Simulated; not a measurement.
## B2O3 (Cmc2_1): V_O (site 1), q = 0

How does the lattice of B2O3 (Cmc2_1) respond to V_O (site 1) at charge 0, and which states lie at the filling edge? The model is a cell of 80 host atoms with 1 O taken out.

Calculated with an electronic-structure code; plane-wave PAW DFT, PBEsol and r2SCAN; relaxation and single points of a defect supercell.

## Step 1: The starting structure

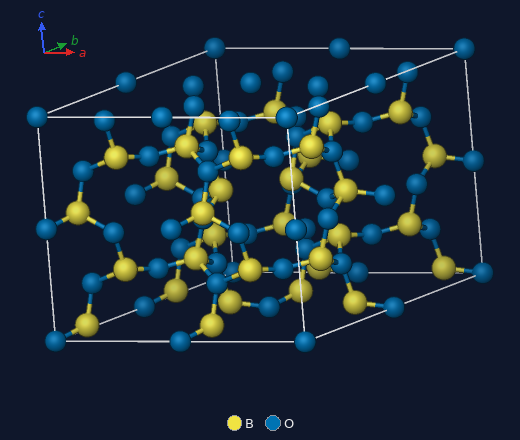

The starting structure, seen slightly off an axis (boron yellow, oxygen blue). Bonds to atoms that aren't drawn are left out. Some periodic images of atoms are drawn too.

The cell holds 79 atoms: 32 B and 47 O. Cell: a = 9.090 Å, b = 9.090 Å, c = 8.269 Å, α = 90.0°, β = 90.0°, γ = 61.2°. It derives from B2O3 (space group Cmc2_1). Nearest the centre at fractional (0.622, 0.378, 0.500): B72 at 1.38 Å, B12 at 1.38 Å, O49 at 2.37 Å, O48 at 2.37 Å, O9 at 2.41 Å, O67 at 2.41 Å, O17 at 2.44 Å, O79 at 2.44 Å.

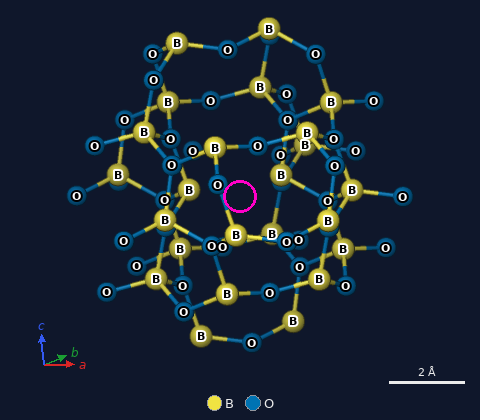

The atoms within 5 Å of the centre. A ring marks the centre wherever it is empty. Bonds to atoms that aren't drawn are left out.

Screening for the image-charge correction: ε∞ = (3.12, 2.97, 3.02), ε0 = (6.32, 6.24, 6.26), computed on the host (DFPT, PBEsol).

The cell's shortest repeat is 8.3 Å.

## Step 2: Relaxation, PBEsol

Each atom starts 0.05 Å or so off its site in a random direction: a symmetric start keeps its symmetry, and would miss off-centre moves and Jahn–Teller distortions. Forces are taken at one point at (¼, ¼, ¼).

The input, q0.relax/input.yaml:

```yaml
crystal:
  lattice:
    - [7.82613652, -4.62425029, 0.0]
    - [7.82613652, 4.62425029, 0.0]
    - [0.0, 0.0, 8.26881044]
  atoms:
    - { symbol: B, position: [0.00316275, 0.16197423, 0.2838455] }
    - { symbol: B, position: [0.49683725, 0.33802577, 0.0338455] }
    - { symbol: B, position: [0.16197423, 0.00316275, 0.0338455] }
    - { symbol: B, position: [0.33802577, 0.49683725, 0.2838455] }
    - { symbol: O, position: [0.37759302, 0.12240698, 0.25000543] }
    - { symbol: O, position: [0.12240698, 0.37759302, 5.43e-06] }
    - { symbol: O, position: [0.4604434, 0.33015121, 0.20930228] }
    - { symbol: O, position: [0.0395566, 0.16984879, 0.45930228] }
    - { symbol: O, position: [0.33015121, 0.4604434, 0.45930228] }
    - { symbol: O, position: [0.16984879, 0.0395566, 0.20930228] }
    - { symbol: B, position: [0.00316275, 0.16197423, 0.7838455] }
    - { symbol: B, position: [0.49683725, 0.33802577, 0.5338455] }
    - { symbol: B, position: [0.16197423, 0.00316275, 0.5338455] }
    - { symbol: B, position: [0.33802577, 0.49683725, 0.7838455] }
    - { symbol: O, position: [0.37759302, 0.12240698, 0.75000543] }
    - { symbol: O, position: [0.12240698, 0.37759302, 0.50000543] }
    - { symbol: O, position: [0.4604434, 0.33015121, 0.70930228] }
    - { symbol: O, position: [0.0395566, 0.16984879, 0.95930228] }
    - { symbol: O, position: [0.33015121, 0.4604434, 0.95930228] }
    - { symbol: O, position: [0.16984879, 0.0395566, 0.70930228] }
    - { symbol: B, position: [0.00316275, 0.66197423, 0.2838455] }
    - { symbol: B, position: [0.49683725, 0.83802577, 0.0338455] }
    - { symbol: B, position: [0.16197423, 0.50316275, 0.0338455] }
    - { symbol: B, position: [0.33802577, 0.99683725, 0.2838455] }
    - { symbol: O, position: [0.37759302, 0.62240698, 0.25000543] }
    - { symbol: O, position: [0.12240698, 0.87759302, 5.43e-06] }
    - { symbol: O, position: [0.4604434, 0.83015121, 0.20930228] }
    - { symbol: O, position: [0.0395566, 0.66984879, 0.45930228] }
    - { symbol: O, position: [0.33015121, 0.9604434, 0.45930228] }
    - { symbol: O, position: [0.16984879, 0.5395566, 0.20930228] }
    - { symbol: B, position: [0.00316275, 0.66197423, 0.7838455] }
    - { symbol: B, position: [0.49683725, 0.83802577, 0.5338455] }
    - { symbol: B, position: [0.16197423, 0.50316275, 0.5338455] }
    - { symbol: B, position: [0.33802577, 0.99683725, 0.7838455] }
    - { symbol: O, position: [0.37759302, 0.62240698, 0.75000543] }
    - { symbol: O, position: [0.12240698, 0.87759302, 0.50000543] }
    - { symbol: O, position: [0.4604434, 0.83015121, 0.70930228] }
    - { symbol: O, position: [0.0395566, 0.66984879, 0.95930228] }
    - { symbol: O, position: [0.33015121, 0.9604434, 0.95930228] }
    - { symbol: O, position: [0.16984879, 0.5395566, 0.70930228] }
    - { symbol: B, position: [0.50316275, 0.16197423, 0.2838455] }
    - { symbol: B, position: [0.99683725, 0.33802577, 0.0338455] }
    - { symbol: B, position: [0.66197423, 0.00316275, 0.0338455] }
    - { symbol: B, position: [0.83802577, 0.49683725, 0.2838455] }
    - { symbol: O, position: [0.87759302, 0.12240698, 0.25000543] }
    - { symbol: O, position: [0.62240698, 0.37759302, 5.43e-06] }
    - { symbol: O, position: [0.9604434, 0.33015121, 0.20930228] }
    - { symbol: O, position: [0.5395566, 0.16984879, 0.45930228] }
    - { symbol: O, position: [0.83015121, 0.4604434, 0.45930228] }
    - { symbol: O, position: [0.66984879, 0.0395566, 0.20930228] }
    - { symbol: B, position: [0.50316275, 0.16197423, 0.7838455] }
    - { symbol: B, position: [0.99683725, 0.33802577, 0.5338455] }
    - { symbol: B, position: [0.66197423, 0.00316275, 0.5338455] }
    - { symbol: B, position: [0.83802577, 0.49683725, 0.7838455] }
    - { symbol: O, position: [0.87759302, 0.12240698, 0.75000543] }
    - { symbol: O, position: [0.9604434, 0.33015121, 0.70930228] }
    - { symbol: O, position: [0.5395566, 0.16984879, 0.95930228] }
    - { symbol: O, position: [0.83015121, 0.4604434, 0.95930228] }
    - { symbol: O, position: [0.66984879, 0.0395566, 0.70930228] }
    - { symbol: B, position: [0.50316275, 0.66197423, 0.2838455] }
    - { symbol: B, position: [0.99683725, 0.83802577, 0.0338455] }
    - { symbol: B, position: [0.66197423, 0.50316275, 0.0338455] }
    - { symbol: B, position: [0.83802577, 0.99683725, 0.2838455] }
    - { symbol: O, position: [0.87759302, 0.62240698, 0.25000543] }
    - { symbol: O, position: [0.62240698, 0.87759302, 5.43e-06] }
    - { symbol: O, position: [0.9604434, 0.83015121, 0.20930228] }
    - { symbol: O, position: [0.5395566, 0.66984879, 0.45930228] }
    - { symbol: O, position: [0.83015121, 0.9604434, 0.45930228] }
    - { symbol: O, position: [0.66984879, 0.5395566, 0.20930228] }
    - { symbol: B, position: [0.50316275, 0.66197423, 0.7838455] }
    - { symbol: B, position: [0.99683725, 0.83802577, 0.5338455] }
    - { symbol: B, position: [0.66197423, 0.50316275, 0.5338455] }
    - { symbol: B, position: [0.83802577, 0.99683725, 0.7838455] }
    - { symbol: O, position: [0.87759302, 0.62240698, 0.75000543] }
    - { symbol: O, position: [0.62240698, 0.87759302, 0.50000543] }
    - { symbol: O, position: [0.9604434, 0.83015121, 0.70930228] }
    - { symbol: O, position: [0.5395566, 0.66984879, 0.95930228] }
    - { symbol: O, position: [0.83015121, 0.9604434, 0.95930228] }
    - { symbol: O, position: [0.66984879, 0.5395566, 0.70930228] }
  host:
    repeats: [2, 2, 2]
    atoms:
      - { symbol: B, position: [0.0063255, 0.32394845, 0.567691] }
      - { symbol: B, position: [0.9936745, 0.67605155, 0.067691] }
      # ... 8 more atoms of the perfect host
basis:
  ecutwfc: 420
  xc_grid: 2
hamiltonian:
  xc: pbesol
kpoints:
  mp_grid: { grid: [1, 1, 1], shift: [0.25, 0.25, 0.25] }
scf:
  occupations: { method: fixed }
  max_iter: 80
output:
  forces: true
  charged_corrections:
    epsilon: [3.12, 2.97, 3.02]
    static_epsilon: [6.32, 6.24, 6.26]
    defect_position: [0.622559, 0.377441, 0.500093]
relax:
  f_tol: 0.03
  max_steps: 80
  random_displacement: { amplitude: 0.05, seed: 52 }
checkpoint:
  write: "../q0.relax.run"
  compress: false
  write_wavefunctions: true
  write_every: 100000
```

Run with:

```bash
dft run input.yaml --threads 2 --pin off --max-ram 3768MiB --backend cpu --events-out ev --progress --plain --runs-dir out
```

Numbers of over 12 decimals in the logs are rounded to 6 here.

The program printed:

```text
[... repeated set-up lines and file paths are left out, and long positions are rounded to six places ...]
Engine: dft, aarch64-unknown-linux-gnu
Pseudopotentials: kind: paw
Pseudopotential: B, paw, valence charge 3, recommended cutoff 420 eV (normal), B.paw
Pseudopotential: O, paw, valence charge 6, recommended cutoff 420 eV (normal), O.paw
Functional definition: PBEsol
  exchange = pbesol_x
  correlation = pbesol_c
Crystal: 79 atoms, lattice volume = 598.497 Å³
Basis set: ecut = 420 eV, 11727 PW (Γ), exchange–correlation on 128×128×120 points (8 copies of the dense FFT grid, shifted against one another)
Bands: 268, of which v1, the nominal top of the filled ones, is band 189 counted from 1 (188 counted from 0)
Symmetry: 1 space group operations
k-points: 1
Non-local potential: B, projectors of the file, l = 0: 2, l = 1: 2, l = 2: 1
Non-local potential: O, projectors of the file, l = 0: 2, l = 1: 2, l = 2: 1
PAW form: soft (Blöchl's): semilocal exchange-correlation on the pseudo side does not see the compensation charge
PAW frozen core: B, regenerated for the run's functional, and the local potential with it (the file was generated under x = pbe(κ = 0.804, μ = 0.219515), c = pbe(β = 0.066725))
PAW frozen core: O, regenerated for the run's functional, and the local potential with it (the file was generated under x = pbe(κ = 0.804, μ = 0.219515), c = pbe(β = 0.066725))
PAW one-centre angular grid: B, 110 points (default); XC on 64 Gauss nodes
PAW one-centre angular grid: O, 110 points (default); XC on 64 Gauss nodes
Initial density: superposition of atomic densities (neutral atoms: chi_scale 0, normalization atom), corrected by the library's trained network
Initial wavefunctions: pseudopotential atomic-orbital guess
Functional: x = pbesol(κ = 0.804, μ = 0.123457), c = pbesol(β = 0.046)
SCF iter   1: F=—  HF=-31311.963674 eV  |F-HF|=—  |Δ(HF+E_count)|=         —  Δρ=1.33e-2  dr2=1.75e0  ethr=1.77e-3  ⟨swp⟩=5.0  Hψ=875  notcnv=0  defer=77
preconditioner: auto → Resta (q_TF=auto, 2.527 Å⁻¹)  ε∞=3.4  [insulator: Δε(μ)=4.131 eV  Ē_g=19.174 eV  n_scr=162 (ndim 8)  ℏωp=29.5 eV  f_vac=0.044  ε∞_Penn≈3.4]
SCF iter   2: F=—  HF=-31311.466175 eV  |F-HF|=—  |Δ(HF+E_count)|=   4.97e-1  Δρ=4.71e-3  dr2=3.61e-1  ethr=4.63e-4  ⟨swp⟩=4.0  Hψ=426  notcnv=0  defer=77
SCF iter   3: F=—  HF=-31311.337766 eV  |F-HF|=—  |Δ(HF+E_count)|=   1.28e-1  Δρ=2.06e-3  dr2=4.85e-2  ethr=9.55e-5  ⟨swp⟩=3.0  Hψ=282  notcnv=0  defer=77
SCF iter   4: F=—  HF=-31311.320603 eV  |F-HF|=—  |Δ(HF+E_count)|=   1.72e-2  Δρ=6.64e-4  dr2=2.98e-3  ethr=1.28e-5  ⟨swp⟩=4.0  Hψ=451  notcnv=0  defer=77
SCF iter   5: F=—  HF=-31311.321202 eV  |F-HF|=—  |Δ(HF+E_count)|=   5.99e-4  Δρ=3.05e-4  dr2=4.29e-4  ethr=7.88e-7  ⟨swp⟩=3.0  Hψ=346  notcnv=0  defer=77
SCF iter   6: F=—  HF=-31311.321202 eV  |F-HF|=—  |Δ(HF+E_count)|=   5.36e-7  Δρ=1.15e-4  dr2=6.94e-5  ethr=1.13e-7  ⟨swp⟩=2.0  Hψ=368  notcnv=0  defer=77
SCF iter   7: F=-31311.321223 eV  HF=-31311.321219 eV  |F-HF|=3.56e-6  |Δ(HF+E_count)|=   1.74e-5  Δρ=2.67e-5  dr2=5.19e-6  ethr=5.95e-9  ⟨swp⟩=5.0  Hψ=735  notcnv=0
SCF 1 converged in 7 iterations: F = -31311.321223 eV  dr2 = 5.19e-6
  greatest PAW one-centre occupation: 0.868 electrons in one spin orbital (limit 2), on the O atom at site 35 (counted from 0), in its partial waves of l = 0
relax step   1: F+E_penalty+E_count = -31311.32122288 eV  Δ(F+E_penalty+E_count) = +0.000e0 eV  max|allowed force component| = 4.005e0 eV/Å  Δτ_max = 0.0000 Å  (7 SCF iters, dr2 threshold 2.25e-5 eV, accepted)
[... the SCF cycles and remarks between the steps are left out from here to the last step ...]
relax step   2: F+E_penalty+E_count = -31313.77505712 eV  Δ(F+E_penalty+E_count) = -2.454e0 eV  max|allowed force component| = 1.710e0 eV/Å  Δτ_max = 0.1559 Å  (5 SCF iters, dr2 threshold 1.00e-4 eV, accepted)
relax step   3: F+E_penalty+E_count = -31314.82455080 eV  Δ(F+E_penalty+E_count) = -1.049e0 eV  max|allowed force component| = 5.456e-1 eV/Å  Δτ_max = 0.1752 Å  (6 SCF iters, dr2 threshold 1.00e-4 eV, accepted)
relax step   4: F+E_penalty+E_count = -31314.96359665 eV  Δ(F+E_penalty+E_count) = -1.390e-1 eV  max|allowed force component| = 1.178e-1 eV/Å  Δτ_max = 0.0383 Å  (5 SCF iters, dr2 threshold 3.03e-5 eV, accepted)
SCF iter   1: F=—  HF=-31314.970192 eV  |F-HF|=—  |Δ(HF+E_count)|=         —  Δρ=1.14e-3  dr2=4.01e-3  ethr=1.11e-5  ⟨swp⟩=6.0  Hψ=528  notcnv=0  defer=77
SCF iter   2: F=—  HF=-31314.969253 eV  |F-HF|=—  |Δ(HF+E_count)|=   9.39e-4  Δρ=5.81e-4  dr2=9.57e-4  ethr=1.06e-6  ⟨swp⟩=3.0  Hψ=408  notcnv=0  defer=77
SCF iter   3: F=—  HF=-31314.969037 eV  |F-HF|=—  |Δ(HF+E_count)|=   2.15e-4  Δρ=1.15e-4  dr2=5.01e-5  ethr=2.53e-7  ⟨swp⟩=2.0  Hψ=336  notcnv=0  defer=77
SCF iter   4: F=—  HF=-31314.969561 eV  |F-HF|=—  |Δ(HF+E_count)|=   5.24e-4  Δρ=3.33e-5  dr2=4.97e-6  ethr=1.32e-8  ⟨swp⟩=2.0  Hψ=357  notcnv=0  defer=72
SCF iter   5: F=—  HF=-31314.969561 eV  |F-HF|=—  |Δ(HF+E_count)|=   7.01e-8  Δρ=7.96e-6  dr2=4.32e-7  ethr=1.32e-9  ⟨swp⟩=2.0  Hψ=339  notcnv=0  defer=72
SCF iter   6: F=-31314.969561 eV  HF=-31314.969561 eV  |F-HF|=1.46e-9  |Δ(HF+E_count)|=   1.19e-7  Δρ=3.05e-6  dr2=4.84e-8  ethr=2.65e-11  ⟨swp⟩=4.0  Hψ=785  notcnv=0
SCF 5 converged in 6 iterations: F = -31314.969561 eV  dr2 = 4.84e-8
relax step   5: F+E_penalty+E_count = -31314.96956129 eV  Δ(F+E_penalty+E_count) = -5.965e-3 eV  max|allowed force component| = 2.427e-2 eV/Å  Δτ_max = 0.0090 Å  (6 SCF iters, accepted)
NSCF: frozen V_eff on 1 k-points
the band table was solved once a step of the walk had ended and its energy, with any forces and stress, was formed, with the checks that follow a solve (1358 applications of the Hamiltonian). They found nothing against the state; [...]
SCF converged after 6 iterations
Free energy (F): -31314.969561 eV
Harris-Foulkes:  -31314.969561 eV  (|F-HF|=1.46e-9)
Internal energy: -31314.969561 eV  (E = F + TS)
E sigma→0 (E₀):  -31314.969561 eV
Fermi energy:    6.460169 eV
--- Per-component energies (eV) ---
  E_band       = -913.294632
  E_kinetic    = 9894.445987
  E_local      = -19354.561849  (includes V_loc(G=0)·N_el)
  E_nonlocal   = 2638.249376
  E_hartree    = 6663.366782
  E_xc         = -4433.488819
  E_vxc        = -5597.329874  (∫ρ·V_xc dr)
  E_paw        = -9623.089646  (= ΣΔE_a)
  E_vpaw       = -1820.947767  (= ΣTr[D̂ρ^β])
  E_aug_tail   = 0.121021  (compensation charges beyond the density's cutoff)
  E_ewald      = -17102.141695
  E_core_change = 2.129282  (= ΣΔE_core)
  E_smearing   = -0.000000  (= −TS)
  E_closure    = -0.000000  (closes the sum)
  Σ components = -31314.969561   (vs F -31314.969561, Δ=0.00e0)
--- Forces (eV/Å), atoms counted from 1 ---
  atom   1  B      0.00066628     0.00080235    -0.00528376
  atom   2  B     -0.00005881    -0.00170888    -0.00382325
  [... 1 atom left out ...]
  atom   4  B     -0.00380029     0.01022225    -0.01867583
  [... 4 atoms left out ...]
  atom   9  O      0.01463993    -0.01725753     0.00867769
  [... 2 atoms left out ...]
  atom  12  B     -0.00658360     0.00160110     0.01123257
  [... 4 atoms left out ...]
  atom  17  O      0.01492418     0.00496332    -0.01645168
  [... 30 atoms left out ...]
  atom  48  O      0.02426500     0.00707020     0.01290350
  atom  49  O     -0.01656954     0.01338098     0.00959967
  [... 10 atoms left out ...]
  atom  60  B      0.00413794     0.00562841    -0.01926484
  [... 6 atoms left out ...]
  atom  67  O     -0.01331880    -0.01944098     0.01320398
  [... 4 atoms left out ...]
  atom  72  B      0.01270794     0.00471609     0.00464841
  [... 6 atoms left out ...]
  atom  79  O     -0.01289184    -0.00156561    -0.01788814
  max |Σ_I F_I| component: 1.14e-5 eV/Å
--- Band table (eV) ---
  k-point 0: bands = ["-16.1560", "-15.8766", "-15.5628", "-15.3139", [... 260 left out ...] "19.0600", "19.0778", "19.1366", "19.2063"]
--- Relaxed structure (5 steps of the walk, 5 accepted, 0 SCFs on fresh bases) ---
  F+E_penalty+E_count = -31314.96956129 eV   max|allowed force component| = 2.427e-2 eV/Å
  atoms:
    - { symbol: B, position: [0.007151, 0.158760, 0.283373] }
    - { symbol: B, position: [0.496424, 0.339261, 0.032568] }
    [... 1 atom left out ...]
    - { symbol: B, position: [0.336809, 0.499296, 0.283712] }
    [... 4 atoms left out ...]
    - { symbol: O, position: [0.333990, 0.462231, 0.459391] }
    [... 2 atoms left out ...]
    - { symbol: B, position: [0.509005, 0.359502, 0.536056] }
    [... 4 atoms left out ...]
    - { symbol: O, position: [0.467879, 0.336010, 0.708715] }
    [... 30 atoms left out ...]
    - { symbol: O, position: [0.557630, 0.182107, 0.458292] }
    - { symbol: O, position: [0.818089, 0.442486, 0.458322] }
    [... 10 atoms left out ...]
    - { symbol: B, position: [0.500910, 0.663441, 0.283713] }
    [... 6 atoms left out ...]
    - { symbol: O, position: [0.537960, 0.666218, 0.459390] }
    [... 4 atoms left out ...]
    - { symbol: B, position: [0.640679, 0.491152, 0.536107] }
    [... 6 atoms left out ...]
    - { symbol: O, position: [0.664139, 0.532375, 0.708774] }
```

The job ended after 61 s (2 threads of Arm Neoverse V2, shared host; peak memory 1.2 GiB; 2 min of CPU time).

Step by step:

```csv
step,energy less that of the first step (eV),largest force component (eV/Å)
1,0.0000,4.0049
2,-2.4538,1.7103
3,-3.5033,0.5456
4,-3.6424,0.1178
5,-3.6483,0.0243
```

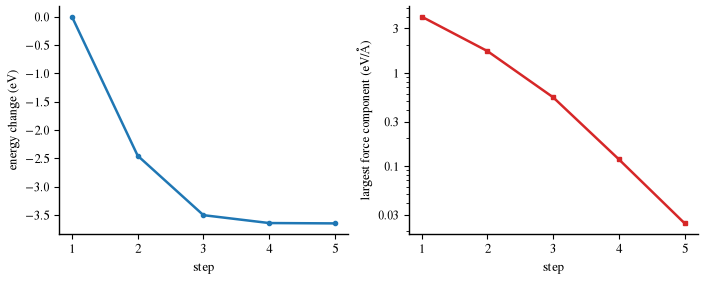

Energy and largest force along the relaxation.

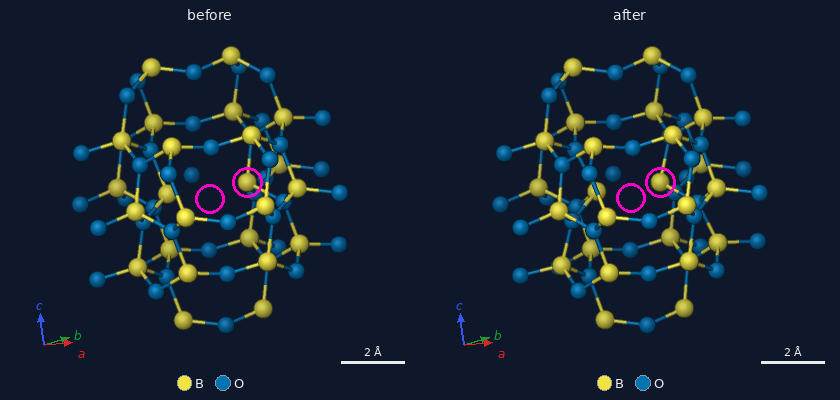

Before and after: the atoms that start within 5 Å of the centre. B72, which moves most, is ringed if it is among them. A ring with no atom in it marks the empty centre. Bonds to atoms that aren't drawn are left out.

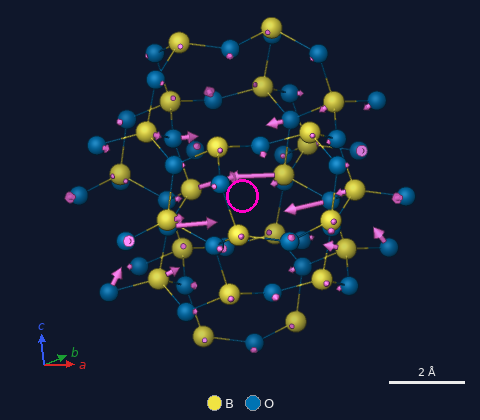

Displacements in the relaxation from the typed sites near the centre, exaggerated, the mean shift taken out; the longest in the cell stands for 0.27 Å. A ring marks the centre wherever it is empty. Bonds to atoms that aren't drawn are left out.

The atoms that moved most (Å, from the sites as typed, ahead of the random displacement, the mean shift of all atoms taken out):

```csv
atom,dx,dy,dz,length
B72,-0.262,0.048,0.017,0.267
B12,0.262,0.048,0.017,0.267
O49,-0.237,-0.023,-0.009,0.238
O48,0.236,-0.022,-0.010,0.237
O64,-0.060,-0.005,0.099,0.116
O5,0.060,-0.005,0.099,0.116
O17,0.102,-0.003,-0.006,0.103
O79,-0.102,-0.002,-0.006,0.103
```

The largest force component ends at 0.0243 eV/Å, within the tolerance of 0.03 eV/Å. The energy fell by 3.65 eV, counted from the randomly displaced start.

Neighbours of the ideal centre at the end:

| atom | distance (Å) |
| --- | --- |
| B12 | 1.158 |
| B72 | 1.161 |
| O48 | 2.152 |
| O49 | 2.155 |
| O17 | 2.368 |
| O79 | 2.370 |
| O9 | 2.373 |
| O67 | 2.375 |

(Part 1 of 2 ends here.)

[Logs are printed without paths, hosts, clocks, repeated set-up lines and the standing remarks that a program may print on its own settings, such as how far it seeks lower states.]

[Hosts, paths, dates, database ids (printed as entryN), source tags and the programs' standing remarks are cut or masked in the printed files.]

[A defect's name tells the site on which it was built; relaxed atoms can leave that site.]

[For some hosts the program warned that the k-mesh of the response run may be too coarse for force constants and the static dielectric constant; such warnings are not shown here.]
